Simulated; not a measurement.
# Atomic motion in the optical modes of TiS₂

TiS₂ in the trigonal space group P3̄m1, a = 3.361 Å and c = 5.521 Å. Drawn are two of the zone-centre modes. The arrows give direction and relative size of each atom's displacement. Modes computed with PBE+D3(BJ) by linear response, at the computed lattice constants.

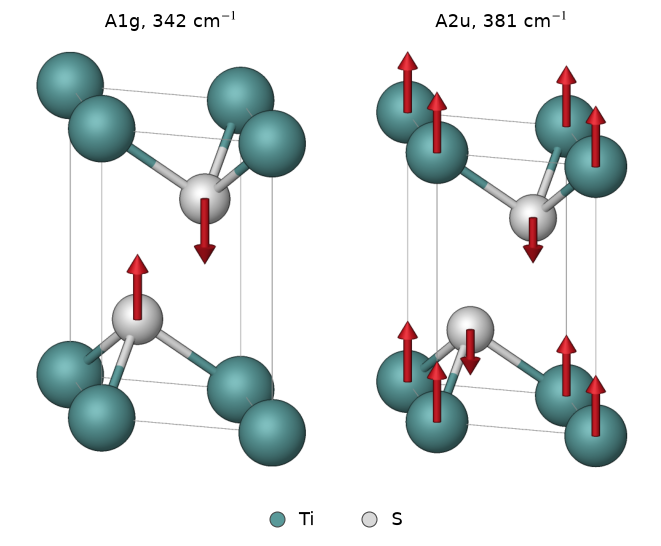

- The A1g mode at 342 cm⁻¹: only S atoms move.
- The A2u mode at 381 cm⁻¹: Ti has 57 % of the kinetic energy.

Measured cost: 82 s on 4 threads of Arm Neoverse N1, shared host (DFPT phonons, PBE+D3(BJ), TiS2, 3 atoms, k-mesh 15×15×8, cutoff 420 eV).
